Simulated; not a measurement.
# Co3Ru2: a trial structure relaxed, part 3 of 3

Aim: relax a trial structure of Co3Ru2 and see where it ends.

DFT PBE, scalar-relativistic, plane waves, PAW.

## Step 4: Relaxation on the finer mesh

The end of the coarse run is made exact in the group found at a tolerance of 0.06 Å and reduced to its primitive cell.

Contents of input.yaml:

```yaml
crystal:
  lattice:
    - [3.6426802151, 0.0, 0.0]
    - [-1.8213401075, 3.1546536041, 0.0]
    - [0.0, 0.0, 12.6235952717]
  atoms:
    - { symbol: Co, position: [0.3333333333, 0.6666666667, 0.049000979], spin: 1.69 }
    - { symbol: Co, position: [0.3333333333, 0.6666666667, 0.2379412314], spin: 1.69 }
    - { symbol: Co, position: [0.3333333333, 0.6666666667, 0.8572897935], spin: 1.69 }
    - { symbol: Co, position: [0.6666666667, 0.3333333333, 0.1427102065], spin: 1.69 }
    - { symbol: Co, position: [0.6666666667, 0.3333333333, 0.7620587686], spin: 1.69 }
    - { symbol: Co, position: [0.6666666667, 0.3333333333, 0.950999021], spin: 1.69 }
    - { symbol: Ru, position: [0.3333333333, 0.6666666667, 0.4414865478], spin: -0.25 }
    - { symbol: Ru, position: [0.6666666667, 0.3333333333, 0.5585134522], spin: -0.25 }
    - { symbol: Ru, position: [0.3333333333, 0.6666666667, 0.6586214816] }
    - { symbol: Ru, position: [0.6666666667, 0.3333333333, 0.3413785184] }
basis:
  ecutwfc: 420
kpoints:
  mp_grid: { grid: [12, 12, 4] }
hamiltonian:
  xc: pbe
scf:
  occupations: { method: gaussian, width: 0.1 }
output:
  forces: true
  stress: true
  eigenvalues: true
  populations: true
  write_density: true
  write_potential: true
  elf: true
  volumetric_format: npy
magnetization:
  spin_polarized: true
relax:
  adjacent_minimum: "off"
  f_tol: 0.01
  max_steps: 80
  cell: { stress_tol: 0.05 }
```

Launch:

```bash
$ dft run input.yaml --threads 4 --pin off --max-ram 8192MiB --backend cpu --events-out ev --progress --plain --runs-dir out
```

Standard output:

```text
Warning: RAYON_NUM_THREADS=4 ignored (pool sized by the plan → 4); use --threads N
Engine: dft, aarch64-unknown-linux-gnu
Pseudopotentials: kind: paw
Pseudopotential: Co, paw, valence charge 17, recommended cutoff 420 eV (normal), Co.paw
Pseudopotential: Ru, paw, valence charge 16, recommended cutoff 420 eV (normal), Ru.paw
Functional definition: PBE
  parameter kappa = 0.804
  parameter beta = 0.06672455060314922
  exchange = pbe_x(kappa = kappa, mu = beta*pi^2/3)
  correlation = pbe_c(beta = beta)
Crystal: 10 atoms, lattice volume = 145.063 Å³
Basis set: ecut = 420 eV, 2779 PW (Γ), exchange–correlation on 50×50×180 points (8 copies of the dense FFT grid, shifted against one another)
Bands: 106, of which v1, the nominal top of the filled ones, is band 83 counted from 1 (82 counted from 0)
Symmetry: 12 space group operations
Space group: P-3m1 (ITA 164), of the structure as read, at distance tolerance 5.3e-5 Å
Magnetic group: BNS 164.85 (UNI 1315), of the structure as read, at distance tolerance 5.3e-5 Å
k-points: 69 of 576
Non-local potential: Co, projectors of the file, l = 0: 3, l = 1: 2, l = 2: 3, l = 3: 1
Non-local potential: Ru, projectors of the file, l = 0: 3, l = 1: 2, l = 2: 2, l = 3: 1
PAW form: soft (Blöchl's): semilocal exchange-correlation on the pseudo side does not see the compensation charge
PAW one-centre angular grid: Co, 590 points (default); XC on 64 Gauss nodes
PAW one-centre angular grid: Ru, 590 points (default); XC on 64 Gauss nodes
Initial density: superposition of atomic densities (chi_scale 0.1, normalization cell)
Starting moments: Σ|m| = 10.64 μB on 8 of 10 sites
Initial wavefunctions: pseudopotential atomic-orbital guess
Functional: x = pbe(κ = 0.804, μ = 0.2195149727645171), c = pbe(β = 0.06672455060314922)
SCF iter   1: F=—  HF=-54263.908539 eV  |F-HF|=—  |Δ(HF+E_count)|=         —  Δρ=5.71e-2 (↑4.99e-2 ↓5.71e-2)  dr2=4.49e1  dr2_m=4.11e-1  M=8.881 μB ∫|m|=10.300 μB  β_m=0.30  ethr=3.10e-3  ⟨swp⟩=5.1  Hψ=45149  notcnv=0  defer=276
Mixer restart at iter 1: flushing history
preconditioner: auto → Kerker (q_TF=auto, 2.790 Å⁻¹)  [metal: Δε(μ)=0.008 eV  Ē_g=6.002 eV  σ=0.100 eV  W_gap=0.04  n_scr=52 (ndim 8)  ℏωp=28.6 eV  f_vac=0.000  D(μ)=12.77/eV (n_scr^D=154)]
spin=Collinear: Kerker preconditioning applied to the charge; magnetization (m = ρ↑ − ρ↓) channel mixes plain (no charge-response kernel on spin).
SCF iter   2: F=—  HF=-54263.064857 eV  |F-HF|=—  |Δ(HF+E_count)|=   8.44e-1  Δρ=3.48e-2 (↑3.16e-2 ↓3.48e-2)  dr2=2.13e1  dr2_m=2.97e-1  M=8.968 μB ∫|m|=10.460 μB  β_m=0.50  ethr=3.10e-3  ⟨swp⟩=2.0  Hψ=19025  notcnv=0  defer=1716
SCF iter   3: F=—  HF=-54265.336633 eV  |F-HF|=—  |Δ(HF+E_count)|=    2.27e0  Δρ=1.21e-2 (↑1.04e-2 ↓1.21e-2)  dr2=4.12e0  dr2_m=4.68e-2  M=8.712 μB ∫|m|=10.594 μB  β_m=0.56  ethr=3.10e-3  ⟨swp⟩=2.0  Hψ=22676  notcnv=0  defer=1722
SCF iter   4: F=—  HF=-54265.519519 eV  |F-HF|=—  |Δ(HF+E_count)|=   1.83e-1  Δρ=8.81e-3 (↑6.63e-3 ↓8.81e-3)  dr2=7.31e-1  dr2_m=3.01e-2  M=8.473 μB ∫|m|=10.614 μB  β_m=0.78  ethr=2.48e-3  ⟨swp⟩=2.1  Hψ=18053  notcnv=0  defer=1633
SCF iter   5: F=—  HF=-54265.508328 eV  |F-HF|=—  |Δ(HF+E_count)|=   1.12e-2  Δρ=1.07e-2 (↑1.07e-2 ↓1.02e-2)  dr2=7.99e-1  dr2_m=1.13e-2  M=8.338 μB ∫|m|=10.636 μB  β_m=0.89  ethr=4.40e-4  ⟨swp⟩=2.0  Hψ=22048  notcnv=0  defer=1656
SCF iter   6: F=—  HF=-54265.566278 eV  |F-HF|=—  |Δ(HF+E_count)|=   5.80e-2  Δρ=7.02e-3 (↑6.24e-3 ↓7.02e-3)  dr2=2.21e-1  dr2_m=8.34e-3  M=8.311 μB ∫|m|=10.607 μB  β_m=0.75  ethr=4.40e-4  ⟨swp⟩=2.0  Hψ=22311  notcnv=0  defer=1658
SCF iter   7: F=—  HF=-54265.539927 eV  |F-HF|=—  |Δ(HF+E_count)|=         —  Δρ=5.75e-3 (↑4.28e-3 ↓5.75e-3)  dr2=1.37e-2  dr2_m=3.13e-2  M=8.256 μB ∫|m|=10.563 μB  β_m=0.75  ethr=1.33e-4  ⟨swp⟩=2.3  Hψ=19920  notcnv=0  defer=1658
SCF iter   8: F=—  HF=-54265.538786 eV  |F-HF|=—  |Δ(HF+E_count)|=   1.14e-3  Δρ=2.92e-3 (↑2.05e-3 ↓2.92e-3)  dr2=1.12e-2  dr2_m=6.59e-3  M=8.232 μB ∫|m|=10.526 μB  β_m=0.87  ethr=8.24e-6  ⟨swp⟩=2.3  Hψ=21032  notcnv=0  defer=1658
SCF iter   9: F=—  HF=-54265.538536 eV  |F-HF|=—  |Δ(HF+E_count)|=   2.50e-4  Δρ=2.12e-3 (↑1.06e-3 ↓2.12e-3)  dr2=1.30e-2  dr2_m=4.99e-4  M=8.204 μB ∫|m|=10.486 μB  β_m=0.78  ethr=6.74e-6  ⟨swp⟩=2.0  Hψ=22651  notcnv=0  defer=1658
SCF iter  10: F=—  HF=-54265.537322 eV  |F-HF|=—  |Δ(HF+E_count)|=   1.21e-3  Δρ=1.29e-3 (↑8.80e-4 ↓1.29e-3)  dr2=7.06e-3  dr2_m=8.99e-5  M=8.197 μB ∫|m|=10.476 μB  β_m=0.62  ethr=6.74e-6  ⟨swp⟩=2.0  Hψ=20060  notcnv=0  defer=1658
SCF iter  11: F=—  HF=-54265.537055 eV  |F-HF|=—  |Δ(HF+E_count)|=   2.67e-4  Δρ=4.21e-4 (↑1.71e-4 ↓4.21e-4)  dr2=3.70e-4  dr2_m=3.40e-5  M=8.203 μB ∫|m|=10.483 μB  β_m=0.81  ethr=4.25e-6  ⟨swp⟩=2.0  Hψ=18005  notcnv=0  defer=1658
SCF iter  12: F=—  HF=-54265.537060 eV  |F-HF|=—  |Δ(HF+E_count)|=   5.06e-6  Δρ=1.15e-4 (↑8.78e-5 ↓1.15e-4)  dr2=4.66e-5  dr2_m=3.41e-6  M=8.205 μB ∫|m|=10.484 μB  β_m=0.83  ethr=2.23e-7  ⟨swp⟩=1.6  Hψ=16447  notcnv=0  defer=1658
SCF iter  13: F=—  HF=-54265.537068 eV  |F-HF|=—  |Δ(HF+E_count)|=   8.39e-6  Δρ=1.33e-4 (↑8.92e-5 ↓1.33e-4)  dr2=3.92e-5  dr2_m=1.77e-6  M=8.205 μB ∫|m|=10.484 μB  β_m=0.66  ethr=2.80e-8  ⟨swp⟩=2.0  Hψ=25873  notcnv=0  defer=1658
SCF iter  14: F=—  HF=-54265.537066 eV  |F-HF|=—  |Δ(HF+E_count)|=   2.87e-6  Δρ=7.40e-5 (↑2.42e-5 ↓7.40e-5)  dr2=1.33e-5  dr2_m=1.39e-6  M=8.205 μB ∫|m|=10.484 μB  β_m=0.83  ethr=2.36e-8  ⟨swp⟩=2.0  Hψ=18769  notcnv=0  defer=1658
SCF iter  15: F=—  HF=-54265.537067 eV  |F-HF|=—  |Δ(HF+E_count)|=   1.24e-6  Δρ=3.48e-5 (↑3.30e-5 ↓3.48e-5)  dr2=8.02e-6  dr2_m=2.21e-7  M=8.204 μB ∫|m|=10.482 μB  β_m=0.73  ethr=7.99e-9  ⟨swp⟩=1.5  Hψ=16384  notcnv=0  defer=1658
SCF iter  16: F=—  HF=-54265.537066 eV  |F-HF|=—  |Δ(HF+E_count)|=   5.71e-7  Δρ=2.79e-5 (↑6.75e-6 ↓2.79e-5)  dr2=1.88e-6  dr2_m=2.37e-7  M=8.203 μB ∫|m|=10.482 μB  β_m=0.73  ethr=4.83e-9  ⟨swp⟩=2.0  Hψ=18590  notcnv=0  defer=1658
SCF iter  17: F=—  HF=-54265.537066 eV  |F-HF|=—  |Δ(HF+E_count)|=   1.30e-7  Δρ=1.22e-5 (↑1.01e-5 ↓1.22e-5)  dr2=2.62e-7  dr2_m=9.17e-8  M=8.203 μB ∫|m|=10.481 μB  β_m=0.87  ethr=1.13e-9  ⟨swp⟩=1.2  Hψ=14708  notcnv=0  defer=1658
SCF iter  18: F=—  HF=-54265.537066 eV  |F-HF|=—  |Δ(HF+E_count)|=   9.66e-9  Δρ=9.99e-6 (↑4.44e-6 ↓9.99e-6)  dr2=2.33e-7  dr2_m=1.33e-8  M=8.203 μB ∫|m|=10.481 μB  β_m=0.81  ethr=1.58e-10  ⟨swp⟩=2.0  Hψ=26151  notcnv=0  defer=1658
SCF iter  19: F=—  HF=-54265.537066 eV  |F-HF|=—  |Δ(HF+E_count)|=   1.39e-8  Δρ=4.25e-6 (↑1.67e-6 ↓4.25e-6)  dr2=6.35e-8  dr2_m=3.51e-9  M=8.203 μB ∫|m|=10.481 μB  β_m=0.80  ethr=1.40e-10  ⟨swp⟩=2.0  Hψ=16886  notcnv=0  defer=1658
SCF iter  20: F=—  HF=-54265.537066 eV  |F-HF|=—  |Δ(HF+E_count)|=   3.43e-9  Δρ=3.49e-6 (↑1.17e-6 ↓3.49e-6)  dr2=2.33e-8  dr2_m=1.95e-9  M=8.203 μB ∫|m|=10.481 μB  β_m=0.86  ethr=3.82e-11  ⟨swp⟩=1.0  Hψ=14628  notcnv=0  defer=1658
SCF iter  21: F=-54265.537066 eV  HF=-54265.537066 eV  |F-HF|=4.51e-8  |Δ(HF+E_count)|=   2.23e-9  Δρ=3.39e-6 (↑9.10e-7 ↓3.39e-6)  dr2=4.74e-8  dr2_m=2.23e-9  M=8.203 μB ∫|m|=10.481 μB  ethr=1.40e-11  ⟨swp⟩=12.4  Hψ=95062  notcnv=0
SCF 1 converged in 21 iterations: F = -54265.537066 eV  dr2 = 4.74e-8
relax step   1: F+E_penalty+E_count = -54265.53706628 eV  Δ(F+E_penalty+E_count) = +0.000e0 eV  max|allowed force component| = 5.194e-2 eV/Å  Δτ_max = 0.0000 Å  P = +0.102 GPa  Ω = 145.063 Å³  (21 SCF iters, dr2 threshold 1.00e-7 eV, accepted)
[... 20 lines left out ...]
relax step   2: F+E_penalty+E_count = -54265.53731705 eV  Δ(F+E_penalty+E_count) = -2.508e-4 eV  max|allowed force component| = 3.701e-2 eV/Å  Δτ_max = 0.0016 Å  P = +0.053 GPa  Ω = 145.098 Å³  energy of the carried Pulay correction = -2.377e-5 eV  (12 SCF iters, dr2 threshold 1.69e-7 eV, accepted)
[... 17 lines left out ...]
relax step   3: F+E_penalty+E_count = -54265.53751479 eV  Δ(F+E_penalty+E_count) = -1.977e-4 eV  max|allowed force component| = 3.934e-3 eV/Å  Δτ_max = 0.0029 Å  P = -0.006 GPa  Ω = 145.144 Å³  energy of the carried Pulay correction = -5.429e-5 eV  (12 SCF iters, dr2 threshold 8.56e-8 eV, accepted)
[... 17 lines left out ...]
relax step   4: F+E_penalty+E_count = -54265.53755961 eV  Δ(F+E_penalty+E_count) = -4.482e-5 eV  max|allowed force component| = 3.917e-3 eV/Å  Δτ_max = 0.0000 Å  P = -0.005 GPa  Ω = 145.144 Å³  stress off target by 8.79e-3 GPa  SCF on the basis re-selected at this cell (its energy is not comparable with the rows above)  (12 SCF iters)
basis re-selected at this cell: Δ(F+E_penalty+E_count) = -4.482e-5 eV, ΔP = +0.000 GPa vs the last step (what re-selecting the basis moved, of the pressure what is left beyond the Pulay correction that the steps carried, after the strain that the cell walked since its last selection, with what the two solves' SCF thresholds leave and, on support functions, any second-order correction that the steps lacked; it is no measure of the basis error at this ecutwfc). This SCF's stress stands 8.79e-3 GPa from its target on what of the cell is left free (relax.cell.stress_tol is 5.00e-2 GPa) and its largest allowed force component is 3.92e-3 eV/Å (relax.f_tol is 1.00e-2 eV/Å): within both
SCF converged after 12 iterations
Magnetization: 8.2148 μB (87.1074 up, 78.8926 down)
Absolute magnetization: 10.4990 μB (∫|ρ↑−ρ↓|, with the PAW one-centre terms)
Spin contamination: 0.7161 ħ² per cell (⟨S²⟩ above its minimum at these occupations)
Per-site moments (μB) at R_I (Å): [(1.774689535816775, 0.9873811402404231), (1.1713825977878416, 0.9873811402404231), (1.6352162121419616, 0.9956612458530292), (1.6352162121419602, 0.9956612458530288), (1.1713825977878427, 0.9873811402404233), (1.7746895358167751, 0.9873811402404233), (-0.24778518995839324, 1.0126013985859559), (-0.247785189958393, 1.0126013985859552), (-0.005283470032113887, 1.0126013985859552), (-0.0052834700321144155, 1.0126013985859559)]
Free energy (F): -54265.537560 eV
Harris-Foulkes:  -54265.537560 eV  (|F-HF|=2.91e-11)
Internal energy: -54265.467599 eV  (E = F + TS)
E sigma→0 (E₀):  -54265.502579 eV
Entropy (-TS):   -0.069960 eV (-6.996 meV/atom)
Fermi energy:    16.443145 eV
--- Per-component energies (eV) ---
  E_band       = -2347.054788
  E_kinetic    = 4778.717629
  E_local      = -27471.722954  (includes V_loc(G=0)·N_el)
  E_nonlocal   = 4106.622439
  E_hartree    = 11125.301567
  E_xc         = -1709.231314
  E_vxc        = -2178.305399  (∫ρ·V_xc dr)
  E_paw        = -22941.587181  (= ΣΔE_a)
  E_vpaw       = -3832.969672  (= ΣTr[D̂ρ^β])
  E_aug_tail   = -0.000256  (compensation charges beyond the density's cutoff)
  E_ewald      = -22153.567529
  E_smearing   = -0.069960  (= −TS)
  E_closure    = -0.000000  (closes the sum)
  Σ components = -54265.537560   (vs F -54265.537560, Δ=0.00e0)
--- Forces (eV/Å), atoms counted from 1 ---
  atom   1  Co     0.00000000     0.00000000     0.00051429
  atom   2  Co     0.00000000     0.00000000     0.00391677
  atom   3  Co     0.00000000     0.00000000    -0.00105453
  atom   4  Co    -0.00000000    -0.00000000     0.00105453
  atom   5  Co    -0.00000000    -0.00000000    -0.00391677
  atom   6  Co    -0.00000000    -0.00000000    -0.00051429
  atom   7  Ru     0.00000000     0.00000000    -0.00306630
  atom   8  Ru    -0.00000000    -0.00000000     0.00306630
  atom   9  Ru     0.00000000     0.00000000     0.00073267
  atom  10  Ru    -0.00000000    -0.00000000    -0.00073267
  max |Σ_I F_I| component: 9.25e-17 eV/Å
--- Stress (GPa, compression-positive) ---
       -0.003591       0.000000      -0.000000
        0.000000      -0.003591       0.000000
        0.000000       0.000000      -0.008791
  P = ⅓ Tr σ = -0.0053 GPa (-0.053 kbar)
--- Band table (eV; the first three rows and the last of 138) ---
  k-point 0 ↑: bands = ["-79.6717", "-79.6328", "-79.5687", "-79.5647", "-79.2180", "-79.2179", "-56.6034", "-56.5183", "-56.3301", "-56.2665", "-43.0119", "-43.0119", "-42.9294", "-42.9294", "-42.8925", "-42.8898", "-42.8407", "-42.8407", "-42.8282", "-42.8282", "-42.7787", "-42.7316", "-42.4931", "-42.4931", "-42.4931", "-42.4931", "-42.4728", "-42.4669", "-26.7981", "-26.7981", "-26.6971", "-26.6414", "-26.6256", "-26.6256", "-26.4751", "-26.2144", "-26.2144", "-26.0998", "-26.0587", "-26.0587", "8.9869", "10.1031", "10.2292", "10.8716", "11.5316", "11.5316", "11.5873", "11.5873", "12.1646", "12.3515", "12.3963", "12.3963", "12.4027", "12.4027", "12.5909", "12.7543", "12.7543", "12.7549", "12.7549", "12.7629", "13.2794", "13.2794", "13.3357", "13.3357", "13.5247", "13.6308", "13.6308", "13.6861", "14.1075", "14.1075", "14.1303", "14.4938", "14.4938", "14.8671", "15.0693", "15.0693", "15.1630", "15.1630", "15.4526", "15.6086", "15.6086", "15.6347", "15.6347", "15.8174", "15.8174", "16.5538", "16.5538", "17.2105", "17.2849", "17.2849", "17.6664", "18.1520", "18.1520", "18.4176", "18.4176", "21.5573", "21.6223", "24.4907", "24.4907", "26.2592", "26.2592", "26.9086", "27.0827", "27.5324", "27.5324", "27.8425"]
[... 3 lines left out ...]
--- Relaxed structure (3 steps of the walk, 3 accepted, 1 SCFs on fresh bases) ---
  F+E_penalty+E_count = -54265.53755961 eV   max|allowed force component| = 3.917e-3 eV/Å   (the final SCF, on the basis selected at the relaxed cell)
  cell:  # Å, volume = 145.1438 Å³
    - [3.642766397713709, -2.8868243488130143e-11, 8.564967593452396e-33]
    - [-1.8213831988318543, 3.154728240486834, 1.0828238450916247e-19]
    - [3.4520938055792696e-30, 4.3330050415462738e-19, 12.63005649786987]
  atoms:
    - { symbol: Co, position: [0.3333333333333335, 0.6666666666666667, 0.04877607651693381] }
    - { symbol: Co, position: [0.3333333333333335, 0.6666666666666667, 0.23829630942099053] }
    - { symbol: Co, position: [0.3333333333333335, 0.6666666666666667, 0.8574472097446181] }
    - { symbol: Co, position: [0.6666666666666667, 0.3333333333333334, 0.14255279025538217] }
    - { symbol: Co, position: [0.6666666666666667, 0.3333333333333334, 0.7617036905790098] }
    - { symbol: Co, position: [0.6666666666666667, 0.3333333333333334, 0.9512239234830665] }
    - { symbol: Ru, position: [0.3333333333333335, 0.6666666666666667, 0.44165208507811654] }
    - { symbol: Ru, position: [0.6666666666666667, 0.3333333333333334, 0.5583479149218838] }
    - { symbol: Ru, position: [0.3333333333333335, 0.6666666666666667, 0.658584845073672] }
    - { symbol: Ru, position: [0.6666666666666667, 0.3333333333333334, 0.3414151549263283] }
--- Löwdin populations: 10 sites ---
  site symbol       q [e]    m [muB]
     0     Co     16.7847     1.7845
     1     Co     16.7286     1.1736
     2     Co     16.7553     1.6392
     3     Co     16.7553     1.6392
     4     Co     16.7286     1.1736
     5     Co     16.7847     1.7845
     6     Ru     15.9430    -0.3136
     7     Ru     15.9430    -0.3136
     8     Ru     16.0491    -0.0268
     9     Ru     16.0491    -0.0268
  spilling = 0.008908 (of n_electrons = 166.000000)
```

Wall time 4.5 min (4 threads of Arm Neoverse V1, shared host); peak memory 1.7 GiB.

Relaxation path:

| step | E - E(step 1) (eV/cell) | largest force component (eV/Å) | pressure (GPa) | volume (Å³) |
| --- | --- | --- | --- | --- |
| 1 | 0.0000 | 0.0519 | 0.10 | 145.06 |
| 2 | -0.0003 | 0.0370 | 0.05 | 145.10 |
| 3 | -0.0004 | 0.0039 | -0.01 | 145.14 |
| 4 | -0.0005 | 0.0039 | -0.01 | 145.14 |

Step 1 is the start. Step 4 repeats the geometry before it on a plane-wave basis chosen anew for that cell, so its energy need not be comparable with the rows above.

|  | before | after | change |
| --- | --- | --- | --- |
| a (Å) | 3.643 | 3.643 | 0.0 % |
| b (Å) | 3.643 | 3.643 | 0.0 % |
| c (Å) | 12.624 | 12.630 | +0.1 % |
| volume (Å³/atom) | 14.51 | 14.51 | +0.1 % |
| shortest distance (Å) | 2.385 | 2.394 | +0.4 % |
| space group (0.01 Å) | P-3m1 | P-3m1 | same |

Forces and stress were held to the start's 12 operations: a distortion of lower symmetry was not tested.

Per atom:

```csv
atom,moment in the atom's sphere (μB),Löwdin electrons
Co1,1.77,16.78
Co2,1.17,16.73
Co3,1.64,16.76
Co4,1.64,16.76
Co5,1.17,16.73
Co6,1.77,16.78
Ru7,-0.25,15.94
Ru8,-0.25,15.94
Ru9,-0.01,16.05
Ru10,-0.01,16.05
```

The Löwdin counts miss 1.48 of the 166 electrons, which the atomic orbitals do not span, so they are no charges.

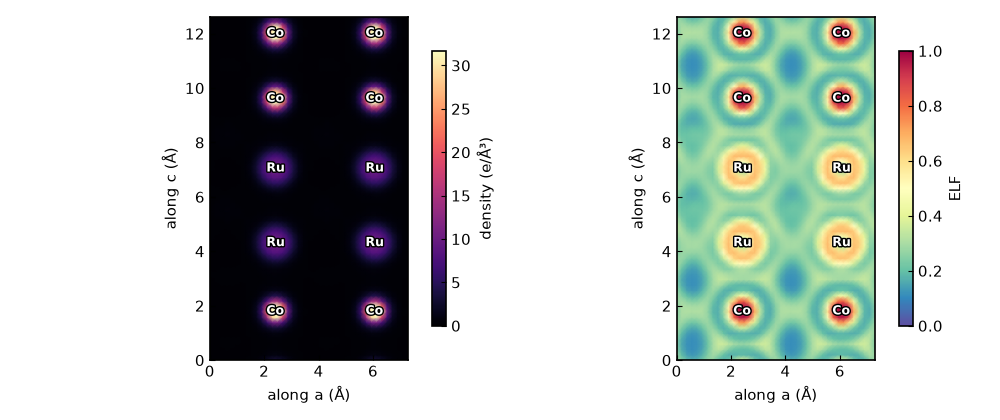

Density (left) and ELF (right) in a lattice plane of the grid's cell (edges 3.64 and 12.63 Å, at 0.333 of the third edge), which holds Co and Ru. Only atoms in the plane are labelled; the density scale stops at 31.68 e/Å³. Both are smooth fields of the valence electrons: close to the nuclei they are not physical.

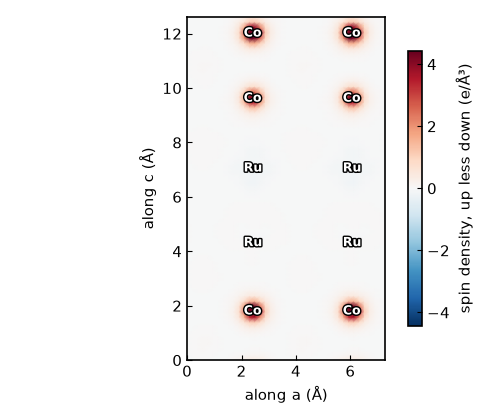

Spin density in a lattice plane of the grid's cell (edges 3.64 and 12.63 Å, at 0.333 of the third edge), which holds Co and Ru.

## Step 5: Summary of results

This closing draws on all 3 parts. Changes of volume or cell count from the first structure of part 1.

| quantity | value |
| --- | --- |
| symmetry at the end (tolerance 0.05 Å) | space group P-3m1 (No. 164) |
| conventional cell | a = 3.643 Å, b = 3.643 Å, c = 12.630 Å, α = 90.00°, β = 90.00°, γ = 120.00° |
| volume | 14.51 Å³/atom |
| energy over the elements | +0.62 eV/atom |
| gap on the mesh | none (metal) |
| total moment | 8.21 μB/cell |

What this shows: The space group P-3m1 (No. 164) is kept, and the volume per atom grows by 24.8 % from the first guess. The formation energy is positive, so the separate elements lie lower. No finished test with a distortion of lower symmetry is shown, so the end may be a saddle point. Other magnetic orders were not searched.
